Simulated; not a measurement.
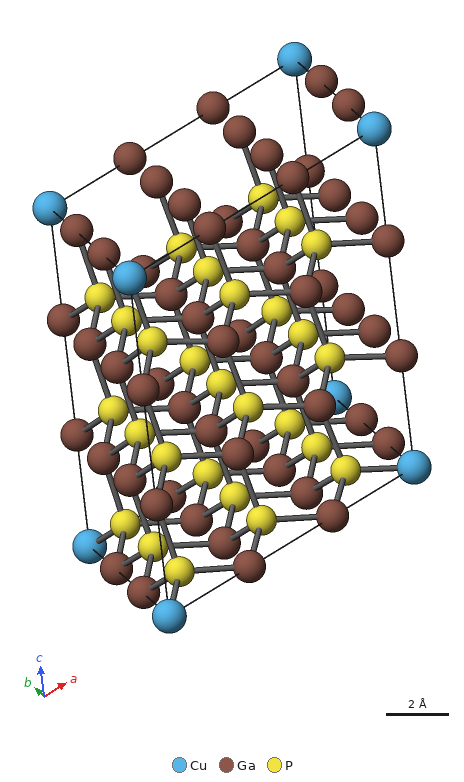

**Figure 1.** The structure (ball-and-stick view of the cell of the calculation, seen slightly off an axis). An atom can appear more than once, as a periodic image. Near neighbours in the periodic cell (some may lie outside the picture): Cu has 4 P at 2.27 Å; Ga has 4 P at 2.34 to 2.37 Å; P has 1 Cu at 2.27 Å and 3 Ga at 2.34 Å; P has 4 Ga at 2.36 to 2.37 Å.

**Field-gradient calculation, with input and output: Ga26CuP27 (part 1 of 3)**

- system: Ga26CuP27 (defect cell, 54 atoms in the cell)
- method: DFT, PBE, plane waves, PAW, spin-polarised

What the program printed:
```
band count auto-derived: 302 (N_el = 492.0; filled up to band 246; 301 by the electrons, moments and atoms)
Engine: dft, aarch64-unknown-linux-gnu
Pseudopotentials: kind: paw
Pseudopotential: Cu, paw, valence charge 19, recommended cutoff 420 eV (normal), Cu.paw
Pseudopotential: Ga, paw, valence charge 13, recommended cutoff 420 eV (normal), Ga.paw
Pseudopotential: P, paw, valence charge 5, recommended cutoff 420 eV (normal), P.paw
Functional definition: PBE
  parameter kappa = 0.804
  parameter beta = 0.06672455060314922
  exchange = pbe_x(kappa = kappa, mu = beta*pi^2/3)
  correlation = pbe_c(beta = beta)
Crystal: 54 atoms, lattice volume = 1092.981 Å³
Basis set: ecut = 420 eV, 21331 PW (Γ), exchange–correlation on 160×160×160 points (8 copies of the dense FFT grid, shifted against one another)
Bands: 302, of which v1, the nominal top of the filled ones, is band 246 counted from 1 (245 counted from 0)
Symmetry: 4 space group operations
Space group: Imm2 (ITA 44), of the structure as read, at distance tolerance 1.0e-4 Å
Magnetic group: BNS 44.229 (UNI 327), of the structure as read, at distance tolerance 1.0e-4 Å
k-points: 5 of 8
Non-local potential: Cu, projectors of the file, l = 0: 3, l = 1: 2, l = 2: 3, l = 3: 1
Non-local potential: Ga, projectors of the file, l = 0: 2, l = 1: 2, l = 2: 3, l = 3: 1
Non-local potential: P, projectors of the file, l = 0: 2, l = 1: 2, l = 2: 2
PAW form: soft (Blöchl's): semilocal exchange-correlation on the pseudo side does not see the compensation charge
PAW one-centre angular grid: Cu, 590 points (default); XC on 64 Gauss nodes
PAW one-centre angular grid: Ga, 590 points (default); XC on 64 Gauss nodes
PAW one-centre angular grid: P, 110 points (default); XC on 64 Gauss nodes
Initial density: superposition of atomic densities (chi_scale 0.1, normalization cell)
Starting moments: Σ|m| = 1 μB on 1 of 54 sites
Initial wavefunctions: pseudopotential atomic-orbital guess
Functional: x = pbe(κ = 0.804, μ = 0.2195149727645171), c = pbe(β = 0.06672455060314922)
SCF iter   1: F=—  HF=-125418.220477 eV  |F-HF|=—  |Δ(HF+E_count)|=         —  Δρ=5.50e-2 (↑3.87e-2 ↓5.50e-2)  dr2=8.98e1  dr2_m=9.45e-1  M=2.104 μB ∫|m|=2.128 μB  β_m=1.00  ethr=3.10e-3  ⟨swp⟩=6.6  Hψ=11550  notcnv=0
preconditioner: auto → Resta (q_TF=auto, 2.388 Å⁻¹)  ε∞=4.5  [insulator: Δε(μ)=0.285 eV  Ē_g=13.192 eV  σ=0.300 eV  W_gap=0.71  n_scr=258 (ndim 8)  ℏωp=24.7 eV  f_vac=0.000  D(μ)=4.74/eV (n_scr^D=14)  ε∞_Penn≈4.5]
spin=Collinear: Resta preconditioning applied to the charge; magnetization (m = ρ↑ − ρ↓) channel mixes plain (no charge-response kernel on spin).
SCF iter   2: F=—  HF=-125415.868213 eV  |F-HF|=—  |Δ(HF+E_count)|=    2.35e0  S|Δr|=    0.00e0  Δρ=5.14e-2 (↑1.67e-2 ↓5.14e-2)  dr2=3.33e1  dr2_m=5.59e0  M=0.139 μB ∫|m|=0.194 μB  β_m=0.30  ethr=3.10e-3  ⟨swp⟩=4.0  Hψ=7883  notcnv=0  defer=315
SCF iter   3: F=—  HF=-125408.949937 eV  |F-HF|=—  |Δ(HF+E_count)|=    6.92e0  S|Δr|=    0.00e0  Δρ=2.24e-2 (↑1.65e-2 ↓2.24e-2)  dr2=7.73e0  dr2_m=2.06e0  M=0.541 μB ∫|m|=0.564 μB  β_m=0.30  ethr=3.10e-3  ⟨swp⟩=3.2  Hψ=6620  notcnv=0  defer=432
SCF iter   4: F=—  HF=-125409.907182 eV  |F-HF|=—  |Δ(HF+E_count)|=   9.57e-1  S|Δr|=    0.00e0  Δρ=3.03e-2 (↑2.68e-2 ↓3.03e-2)  dr2=3.06e1  dr2_m=3.41e-2  M=1.607 μB ∫|m|=1.623 μB  β_m=1.00  ethr=1.57e-3  ⟨swp⟩=3.3  Hψ=6110  notcnv=0  defer=448
SCF iter   5: F=—  HF=-125408.206151 eV  |F-HF|=—  |Δ(HF+E_count)|=    1.70e0  S|Δr|=    0.00e0  Δρ=2.33e-2 (↑4.19e-3 ↓2.33e-2)  dr2=4.22e0  dr2_m=1.75e0  M=0.391 μB ∫|m|=0.433 μB  β_m=0.30  ethr=1.57e-3  ⟨swp⟩=3.3  Hψ=6691  notcnv=0  defer=378
SCF iter   6: F=—  HF=-125407.810281 eV  |F-HF|=—  |Δ(HF+E_count)|=   3.96e-1  S|Δr|=    0.00e0  Δρ=9.23e-3 (↑7.16e-3 ↓9.23e-3)  dr2=1.23e-1  dr2_m=6.62e-1  M=0.543 μB ∫|m|=0.579 μB  β_m=0.30  ethr=8.58e-4  ⟨swp⟩=2.0  Hψ=5803  notcnv=0  defer=400
SCF iter   7: F=—  HF=-125407.894757 eV  |F-HF|=—  |Δ(HF+E_count)|=   8.45e-2  S|Δr|=    0.00e0  Δρ=1.01e-2 (↑3.18e-3 ↓1.01e-2)  dr2=5.03e-1  dr2_m=4.36e-1  M=0.402 μB ∫|m|=0.437 μB  β_m=0.30  ethr=2.50e-5  ⟨swp⟩=3.0  Hψ=6073  notcnv=0  defer=380
SCF iter   8: F=—  HF=-125407.866230 eV  |F-HF|=—  |Δ(HF+E_count)|=   2.85e-2  S|Δr|=    0.00e0  Δρ=4.46e-3 (↑4.45e-3 ↓4.46e-3)  dr2=6.80e-3  dr2_m=1.98e-1  M=0.402 μB ∫|m|=0.435 μB  β_m=1.00  ethr=2.50e-5  ⟨swp⟩=2.1  Hψ=5225  notcnv=0  defer=380
SCF iter   9: F=—  HF=-125407.876409 eV  |F-HF|=—  |Δ(HF+E_count)|=   1.02e-2  S|Δr|=    0.00e0  Δρ=5.63e-4 (↑5.63e-4 ↓4.70e-4)  dr2=2.13e-3  dr2_m=2.45e-3  M=0.285 μB ∫|m|=0.312 μB  β_m=0.30  ethr=1.38e-6  ⟨swp⟩=3.0  Hψ=6370  notcnv=0  defer=397
SCF iter  10: F=—  HF=-125407.887723 eV  |F-HF|=—  |Δ(HF+E_count)|=   1.13e-2  S|Δr|=    0.00e0  Δρ=9.24e-4 (↑9.24e-4 ↓2.46e-4)  dr2=5.38e-3  dr2_m=3.05e-3  M=0.248 μB ∫|m|=0.274 μB  β_m=0.30  ethr=4.32e-7  ⟨swp⟩=2.3  Hψ=5041  notcnv=0  defer=397
Mixer restart at iter 10: flushing history
spin-set hold released at iteration 10 (site moments contracting): the magnetisation degrees of freedom join the quasi-Newton model from the next iteration; the mixer history was flushed
SCF iter  11: F=—  HF=-125407.893755 eV  |F-HF|=—  |Δ(HF+E_count)|=   6.03e-3  S|Δr|=    0.00e0  Δρ=8.11e-4 (↑4.55e-4 ↓8.11e-4)  dr2=1.71e-3  dr2_m=3.97e-3  M=0.208 μB ∫|m|=0.232 μB  β_m=0.65  ethr=4.32e-7  ⟨swp⟩=2.0  Hψ=5038  notcnv=0  defer=397
SCF iter  12: F=—  HF=-125407.902189 eV  |F-HF|=—  |Δ(HF+E_count)|=   8.43e-3  S|Δr|=    0.00e0  Δρ=1.27e-3 (↑1.27e-3 ↓2.69e-4)  dr2=2.12e-2  dr2_m=2.81e-3  M=0.150 μB ∫|m|=0.169 μB  β_m=0.82  ethr=3.48e-7  ⟨swp⟩=2.6  Hψ=5334  notcnv=0  defer=397
SCF iter  13: F=—  HF=-125407.902784 eV  |F-HF|=—  |Δ(HF+E_count)|=   5.95e-4  S|Δr|=    0.00e0  Δρ=4.43e-4 (↑1.92e-4 ↓4.43e-4)  dr2=4.15e-3  dr2_m=1.93e-4  M=0.031 μB ∫|m|=0.040 μB  β_m=0.88  ethr=3.48e-7  ⟨swp⟩=3.0  Hψ=5616  notcnv=0  defer=395
SCF iter  14: F=—  HF=-125407.902552 eV  |F-HF|=—  |Δ(HF+E_count)|=   2.32e-4  S|Δr|=    0.00e0  Δρ=1.57e-4 (↑6.45e-5 ↓1.57e-4)  dr2=3.47e-4  dr2_m=4.01e-5  M=0.019 μB ∫|m|=0.023 μB  β_m=0.73  ethr=3.48e-7  ⟨swp⟩=2.1  Hψ=5040  notcnv=0  defer=395
SCF iter  15: F=—  HF=-125407.902513 eV  |F-HF|=—  |Δ(HF+E_count)|=   3.85e-5  S|Δr|=    0.00e0  Δρ=5.22e-5 (↑5.22e-5 ↓2.13e-5)  dr2=1.43e-5  dr2_m=1.18e-5  M=0.013 μB ∫|m|=0.016 μB  β_m=0.86  ethr=7.06e-8  ⟨swp⟩=2.5  Hψ=5056  notcnv=0  defer=395
SCF iter  16: F=—  HF=-125407.902997 eV  |F-HF|=—  |Δ(HF+E_count)|=   4.84e-4  S|Δr|=    0.00e0  Δρ=1.20e-5 (↑1.20e-5 ↓8.26e-6)  dr2=3.33e-6  dr2_m=3.93e-7  M=0.003 μB ∫|m|=0.004 μB  β_m=0.92  ethr=2.90e-9  ⟨swp⟩=3.2  Hψ=5580  notcnv=0  defer=395
SCF iter  17: F=—  HF=-125407.902998 eV  |F-HF|=—  |Δ(HF+E_count)|=   6.86e-7  S|Δr|=    0.00e0  Δρ=3.49e-6 (↑2.89e-6 ↓3.49e-6)  dr2=2.22e-7  dr2_m=3.53e-8  M=0.001 μB ∫|m|=0.001 μB  β_m=0.74  ethr=6.76e-10  ⟨swp⟩=2.0  Hψ=4991  notcnv=0  defer=395
SCF iter  18: F=—  HF=-125407.902998 eV  |F-HF|=—  |Δ(HF+E_count)|=   1.52e-7  S|Δr|=    0.00e0  Δρ=1.12e-6 (↑1.05e-6 ↓1.12e-6)  dr2=2.91e-8  dr2_m=6.34e-9  M=0.000 μB ∫|m|=0.001 μB  β_m=0.82  ethr=2.03e-11  ⟨swp⟩=13.0  Hψ=16604  notcnv=0
SCF iter  19: F=—  HF=-125407.902998 eV  |F-HF|=—  |Δ(HF+E_count)|=   1.84e-8  S|Δr|=    0.00e0  Δρ=1.39e-6 (↑1.05e-6 ↓1.39e-6)  dr2=4.88e-8  dr2_m=1.37e-9  M=0.000 μB ∫|m|=0.000 μB  β_m=0.85  ethr=5.91e-12  ⟨swp⟩=4.0  Hψ=8426  notcnv=0
SCF iter  20: F=-125407.902998 eV  HF=-125407.902998 eV  |F-HF|=1.18e-9  |Δ(HF+E_count)|=   1.89e-9  S|Δr|=    0.00e0  Δρ=1.98e-7 (↑1.98e-7 ↓1.38e-7)  dr2=1.37e-9  dr2_m=3.78e-11  M=0.000 μB ∫|m|=0.000 μB  ethr=5.91e-12  ⟨swp⟩=4.0  Hψ=7486  notcnv=0
SCF 1 converged in 20 iterations: F = -125407.902998 eV  dr2 = 1.37e-9
  greatest PAW one-centre occupation: 1.000 electrons in one spin orbital (limit 2), on the Cu atom at site 0 (counted from 0), in its partial waves of l = 0
```

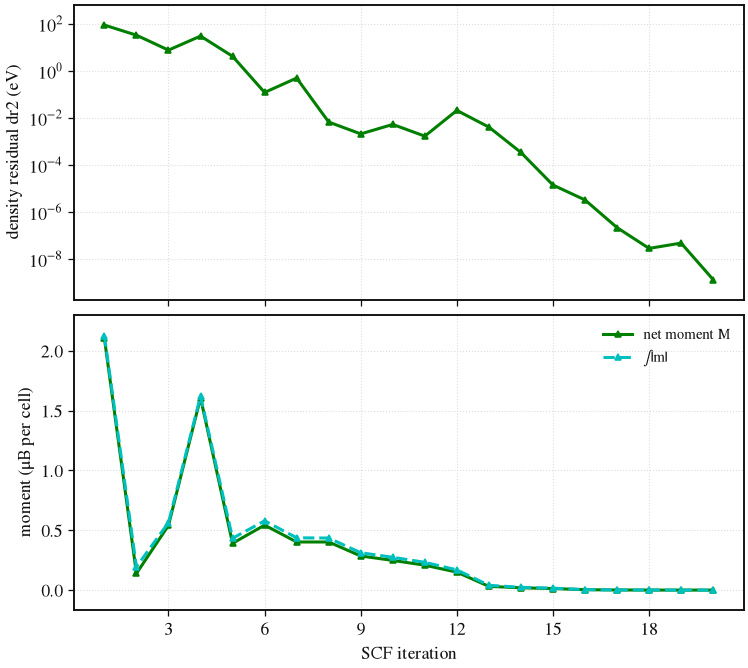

**Figure 2.** Convergence of the self-consistent field: density residual dr2 and magnetic moment against the SCF iteration. The residual falls unevenly and jumps up by a factor of two or more 4 times on the way down. The net moment goes from 2.1 to 0.0 μB per cell, and ∫|m| falls to zero.

```
WARN: the starting moments were not kept: the SCF closed with an absolute magnetisation of 4.3e-5 μB, where they sum to 1 μB in size (1 site). That is at most 0.1 of that sum. Measured as dr2_m measures the in/out step, that magnetisation stands 1.1e-10 eV from none, at or under the dr2_threshold of 1.0e-7 eV: it is no larger than a step whose dr2_m would equal this threshold. The system may hold no moment; this SCF shows only that its start led to no more than that. To try another start: raise the starting moments (crystal.atoms[].spin, magnetization.per_species, magnetization.initial_magnetization, or on a non-collinear deck that types none of these the spinor_matrix: blocks that start its atoms; where the total moment is fixed, keep their sum and leave initial_magnetization as it is; typed ones take the place of any that the run laid by itself, positive ones on a crystal's lanthanoids without a Hubbard term where scf.initial_density.shell_occupations: [] is typed) or, if the notice of its spin-set hold's release reads "site moments contracting" or "site moments show no strong build", lengthen the hold (scf.mixing.spin_hold: { on: { confirm: 4 } }). Each may lead to a state that holds a moment. A second SCF, from the converged charge density, with the starting moments and any scf.initial_density.shell_occupations laid on it anew, would have followed, and was not run: the deck does not ask for one (magnetization.retry_lost_moments is false, the default). To let it run, set magnetization.retry_lost_moments: true and run the deck again, where that key's refused combinations let it; where memory then withholds it, that run's warning says so.
this state was not tested for a lower state beside it, because cold or Methfessel-Paxton smearing, or corrected tetrahedra, fill the levels in a way that the test cannot read (fill_not_monotonic; see scf.lower_state_search)
SCF converged after 20 iterations
Magnetization: 0.0000 μB (246.0000 up, 246.0000 down)
Absolute magnetization: 0.0000 μB (∫|ρ↑−ρ↓|, with the PAW one-centre terms)
Spin contamination: 0.0000 ħ² per cell (⟨S²⟩ above its minimum at these occupations)
Per-site moments (μB) at R_I (Å): [(5.69676260289599e-6, 0.9359378544771265), (-3.38011576322329e-8, 0.9660879224499225), (-3.380115763925105e-8, 0.9660879224499225), (-3.213100281790533e-8, 0.966193822867575), (-1.4197396106160935e-7, 0.9737728578901694), (-3.2131002789834624e-8, 0.9661938228675754), (-3.6645225423072056e-8, 0.9662079705893989), (-3.6645225412163986e-8, 0.9662079705893986), (4.186690105624082e-8, 0.9753099872516765), (-3.213100268790173e-8, 0.966193822867575), (-1.4197396084837723e-7, 0.9737728578901694), (-3.213100267216115e-8, 0.9661938228675754), (-1.4373403035688024e-7, 0.9737341566638107), (-1.4373403045408977e-7, 0.9737341566638107), (-2.1840524538516814e-9, 0.9741599358966632), (-3.468713409979294e-8, 0.9664509153244426), (-2.353459944191323e-9, 0.9741111190762264), (-2.3534598806827633e-9, 0.9741111190762264), (-3.6645224944056594e-8, 0.9662079705893989), (-3.664522503331934e-8, 0.9662079705893986), (4.186690150463736e-8, 0.9753099872516765), (-3.468713406504124e-8, 0.9664509153244426), (-2.35345974818933e-9, 0.9741111190762264), (-2.3534597459766495e-9, 0.9741111190762264), (4.1747923660735134e-8, 0.9753971832073492), (-2.6502393882225184e-9, 0.9741007571144943), (4.174792369840973e-8, 0.9753971832073498), (2.373466709746967e-6, 0.9359378544771274), (1.014128757738981e-6, 0.9737728578901694), (2.373466709756672e-6, 0.9359378544771265), (1.0339619574622006e-6, 0.9737341566638107), (1.0339619574971947e-6, 0.9737341566638107), (5.411564630014645e-8, 0.9741599358966632), (2.4347787431865302e-6, 0.9360989325618273), (5.4391973307939976e-8, 0.9741111190762264), (5.4391973298125134e-8, 0.9741111190762264), (1.0339619574846366e-6, 0.9737341566638107), (1.0339619575492186e-6, 0.9737341566638107), (5.411564632520363e-8, 0.9741599358966632), (1.05137376260953e-6, 0.9737664116571525), (3.9595122050961576e-8, 0.9759153672618764), (3.959512206564961e-8, 0.9759153672618774), (5.5698321068043116e-8, 0.9741500971858976), (4.1735405167243634e-8, 0.9760026446351165), (5.569832107681401e-8, 0.9741500971858976), (2.4347787432447544e-6, 0.9360989325618273), (5.4391973351456796e-8, 0.9741111190762264), (5.4391973326220733e-8, 0.9741111190762264), (5.569832107240995e-8, 0.9741500971858976), (4.173540515425187e-8, 0.9760026446351165), (5.569832107469675e-8, 0.9741500971858976), (5.55353815617606e-8, 0.9741007571144952), (5.553538153884427e-8, 0.9741007571144943), (6.355858469023731e-8, 0.9760222900748047)]
Free energy (F): -125407.902998 eV
Harris-Foulkes:  -125407.902998 eV  (|F-HF|=1.18e-9)
Internal energy: -125407.865613 eV  (E = F + TS)
E sigma→0 (E₀):  -125407.893652 eV
Entropy (-TS):   -0.037385 eV (-0.692 meV/atom)
Fermi energy:    7.040021 eV
Step filling:    the computed levels leave a gap of 0.0000 eV = 0.0 smearing widths at the electron count; against every level under it full and every level over it empty, smearing changes F+E_penalty+E_count by -51.053 meV and its σ→0 estimate by -41.707 meV
--- Per-component energies (eV) ---
  E_band       = -2055.955131
  E_kinetic    = 5207.652586
  E_local      = -63434.453195  (includes V_loc(G=0)·N_el)
  E_nonlocal   = 12347.079064
  E_hartree    = 29217.363190
  E_xc         = -3548.638623
  E_vxc        = -3267.507290  (∫ρ·V_xc dr)
  E_paw        = -68744.386818  (= ΣΔE_a)
  E_vpaw       = -11343.454019  (= ΣTr[D̂ρ^β])
  E_aug_tail   = -0.002442  (compensation charges beyond the density's cutoff)
  E_ewald      = -36452.479374
  E_smearing   = -0.037385  (= −TS)
  E_closure    = -0.000000  (closes the sum)
  Σ components = -125407.902998   (vs F -125407.902998, Δ=0.00e0)
--- Forces (eV/Å), atoms counted from 1 ---
  atom   1  Cu    -0.00000000     0.00000000    -0.00362709
  atom   2  Ga     0.05681602     0.05681602    -0.21571615
  atom   3  Ga    -0.05681602    -0.05681602    -0.21571615
  atom   4  Ga     0.05969063    -0.21132667     0.05840232
  atom   5  Ga     0.05018122    -0.05018122    -0.04833230
  atom   6  Ga     0.21132667    -0.05969063     0.05840232
  atom   7  Ga    -0.05959264    -0.20821450    -0.06152454
  atom   8  Ga     0.20821450     0.05959264    -0.06152454
  atom   9  Ga     0.03920160    -0.03920160    -0.03710559
  atom  10  Ga    -0.21132667     0.05969063     0.05840232
  atom  11  Ga    -0.05018122     0.05018122    -0.04833230
  atom  12  Ga    -0.05969063     0.21132667     0.05840232
  atom  13  Ga    -0.04727110    -0.04727110     0.04872808
  atom  14  Ga     0.04727110     0.04727110     0.04872808
  atom  15  Ga     0.00000000     0.00000000     0.03712347
  atom  16  Ga    -0.05905718     0.05905718     0.20318170
  atom  17  Ga    -0.00054439     0.03889681     0.00091350
  atom  18  Ga    -0.03889681     0.00054439     0.00091350
  atom  19  Ga    -0.20821450    -0.05959264    -0.06152454
  atom  20  Ga     0.05959264     0.20821450    -0.06152454
  atom  21  Ga    -0.03920160     0.03920160    -0.03710559
  atom  22  Ga     0.05905718    -0.05905718     0.20318170
  atom  23  Ga     0.03889681    -0.00054439     0.00091350
  atom  24  Ga     0.00054439    -0.03889681     0.00091350
  atom  25  Ga    -0.03795578    -0.03795578     0.03819951
  atom  26  Ga     0.00000000    -0.00000000    -0.03977786
  atom  27  Ga     0.03795578     0.03795578     0.03819951
  atom  28  P     -0.01148795    -0.01148795    -0.00892073
  atom  29  P     -0.00000000    -0.00000000     0.12258912
  atom  30  P      0.01148795     0.01148795    -0.00892073
  atom  31  P      0.00086363     0.11554635    -0.00154365
  atom  32  P     -0.11554635    -0.00086363    -0.00154365
  atom  33  P     -0.03788028     0.03788028    -0.02978685
  atom  34  P      0.00756414    -0.00756414     0.01152250
  atom  35  P     -0.03677990    -0.03047547     0.04003005
  atom  36  P      0.03047547     0.03677990     0.04003005
  atom  37  P      0.11554635     0.00086363    -0.00154365
  atom  38  P     -0.00086363    -0.11554635    -0.00154365
  atom  39  P      0.03788028    -0.03788028    -0.02978685
  atom  40  P     -0.00000000     0.00000000    -0.10908413
  atom  41  P     -0.01033730    -0.01033730    -0.00953199
  atom  42  P      0.01033730     0.01033730    -0.00953199
  atom  43  P      0.03823275    -0.02987667    -0.03510392
  atom  44  P      0.00883311    -0.00883311     0.00940983
  atom  45  P      0.02987667    -0.03823275    -0.03510392
  atom  46  P     -0.00756414     0.00756414     0.01152250
  atom  47  P     -0.03047547    -0.03677990     0.04003005
  atom  48  P      0.03677990     0.03047547     0.04003005
  atom  49  P     -0.02987667     0.03823275    -0.03510392
  atom  50  P     -0.00883311     0.00883311     0.00940983
  atom  51  P     -0.03823275     0.02987667    -0.03510392
  atom  52  P      0.03769396     0.03769396     0.03266357
  atom  53  P     -0.03769396    -0.03769396     0.03266357
```

The run behind this (54 atoms in its input) took 3.2 min on 4 threads of Arm Neoverse V2, with a peak memory of 7.3 GiB. Command: `dft run input.yaml --threads 4 --pin off --max-ram 10240MiB --backend cpu --events-out ev --progress --plain --runs-dir out`. The host was shared, so the time is rough. The program was a development build.
